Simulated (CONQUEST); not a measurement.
**BePd: band-structure run**

- system: BePd (2 atoms in the cell)
- method: Kohn-Sham DFT of a periodic cell, PBEsol, PseudoDojo NC PBEsol, no spin polarisation (CONQUEST 1.3)

The structure derives from an entry of the Crystallography Open Database.

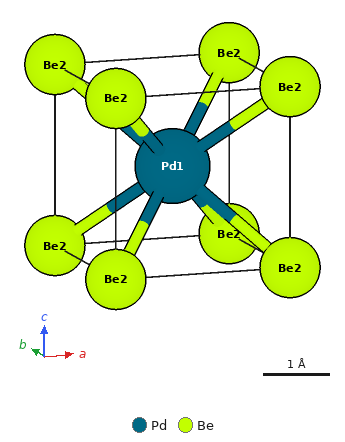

Fig. 1: The structure (ball-and-stick view of the cell of the calculation, seen slightly off an axis; atoms are numbered from 1 in the order of the input).

Input file:
```
IO.Title BePd
IO.Coordinates coords.dat
IO.FractionalAtomicCoords F
IO.Iprint 2
IO.Iprint_init 1
General.NumberOfSpecies 2
General.PseudopotentialType hamann
General.DistanceUnits A
AtomMove.TypeOfRun static
AtomMove.FullStress T
Grid.GridCutoff 120
DM.SolutionMethod diagon
Diag.MPMesh F
Diag.kT 0.00367493
minE.SCTolerance 1e-6
SC.MaxIters 100
minE.SelfConsistent F
General.LoadRho T
Diag.KspaceLines T
Diag.NumKptLines 6
Diag.NumKpts 10
IO.writeDOS T
%block ChemicalSpeciesLabel
1 106.420 Pd
2 9.010 Be
%endblock
%block Diag.KpointLines
0.000000 0.000000 0.000000
0.000000 0.500000 0.000000
0.000000 0.500000 0.000000
0.500000 0.500000 0.000000
0.500000 0.500000 0.000000
0.000000 0.000000 0.000000
0.000000 0.000000 0.000000
0.500000 0.500000 0.500000
0.500000 0.500000 0.500000
0.000000 0.500000 0.000000
0.500000 0.500000 0.000000
0.500000 0.500000 0.500000
%endblock
```

Run on 1 thread of Intel Xeon (Granite Rapids), 16 GiB of memory available, shared host.

Command:
```bash
Conquest (self-consistent run, then this one in the same folder)
```

What the program printed:
```
Simulation cell dimensions:     2.8130 A  x     2.8130 A  x     2.8130 A

      Atomic coordinates (A )
         Atom         X         Y         Z  Species
            1    2.6579    2.6579    2.6579        1
            2    0.0000    0.0000    0.0000        2

WARNING: matrix size is a prime number      19

WARNING: prime: set block_size_c = block_size_r = 1

    Using
        This calculation includes non-local pseudopotentials,
         with a maximum core radius of      8.12093677

    Job title: BePd
    Job to be run: static calculation

    Ground state search:
      Support functions represented with PAO basis
      1:1 PAO to SF mapping
      Non-spin-polarised electrons
      Solving for the K matrix using diagonalisation
      Using Fermi-Dirac smearing

    Integration grid size:     32 x   32 x   32

    Integration grid spacing:  0.088 A  x 0.088 A  x 0.088 A

    Number of species:  2
    --------------------------------------------------------
    |   #  mass (au)  Charge (e)  SF Rad (A )  NSF  Label  |
    --------------------------------------------------------
    |   1    106.420      18.000        4.132   16  Pd     |
    |   2      9.010       4.000        4.395    3  Be     |
    --------------------------------------------------------

    LibXC version:  6. 2. 2
    Using the GGA functional Perdew, Burke & Ernzerhof SOL
    Using the GGA functional Perdew, Burke & Ernzerhof SOL

           radial cut-off to be used is taken to be max PAO cut-off radius for this species:    7.492897

           greatest ang. mom. for making density from PAOs:  2

           radial cut-off to be used is taken to be max PAO cut-off radius for this species:    8.120937

           greatest ang. mom. for making density from PAOs:  0
    Minimum blocs/proc is      512. Maximum blocs/proc is      512
    set_atom_dens: In set_atomic_density, electrons :      22.000000000000
 matrix_size & matrix_size_padH =           19          19

    Screened ion int: energy:    -115.882405296273 Ha

          Harris-Foulkes Energy            :      -149.179104969238608 Ha
          GroundState Energy (E-(1/2)TS)   :      -149.179203603069254 Ha
          Free Energy (E-TS)               :      -149.179302236899929 Ha
          DFT Total Energy                 :      -148.158844399190741 Ha
          Total number of electrons        :        21.999999933340334
      | Number of electrons      =        22.000000
      |* band energy as 2Tr[K.H] =       -31.337734079767408 Ha
      |  screened ion-ion energy =      -115.882405296272680 Ha
      |  Ha correction           =         0.866711393084892 Ha
      |  XC correction           =        -2.825676986283427 Ha
      | GS Energy as E-(1/2)TS   =      -149.179203603069254 Ha
      | Free Energy as E-TS      =      -149.179302236899929 Ha
      |* Harris-Foulkes energy   =      -149.179104969238608 Ha
      |* DFT total energy        =      -148.158844399190741 Ha
      |  estimated accuracy      =        -1.020260570047867 Ha
    get_E_and_F: Change in energy during last step of electronic optimisation:  0.00000E+00

    BIBLIOGRAPHY: Please consider citing the following references in the conquest.bib file

    CONQUEST:         Bowler2002pt, Miyazaki2004, Nakata2020
    Basis:            Bowler2019
    DM:               Bowler:2006xr
    Pseudopotentials: Hamann2013, Bowler2019
    XC references from LibXC:

    Warnings written to file Conquest_warnings; please check
```

File coords.dat:
```
    2.8130000000     0.0000000000     0.0000000000
    0.0000000000     2.8130000000     0.0000000000
    0.0000000000     0.0000000000     2.8130000000
2
  1.4065000000   1.4065000000   1.4065000000 1 T T T
  0.0000000000   0.0000000000   0.0000000000 2 T T T
```

Results in brief:

| quantity | value |
| --- | --- |
| outcome | converged |
| space group (tolerance 0.01 Å) | Pm-3m (221) |
| electrons treated | 22 |
| Fermi energy of the self-consistent step | −5.103 eV |
| gap on the band path | 0.00 eV |
| wall time | 3.3 s |
| peak memory | 0.2 GiB |

Further notes kept with the run: readDiagInfo: matrix size is a prime number 19; readDiagInfo: prime: set block_size_c = block_size_r = 1. Points of doubt noted for this run: output prints bohr positions as angstrom; small atomic basis.
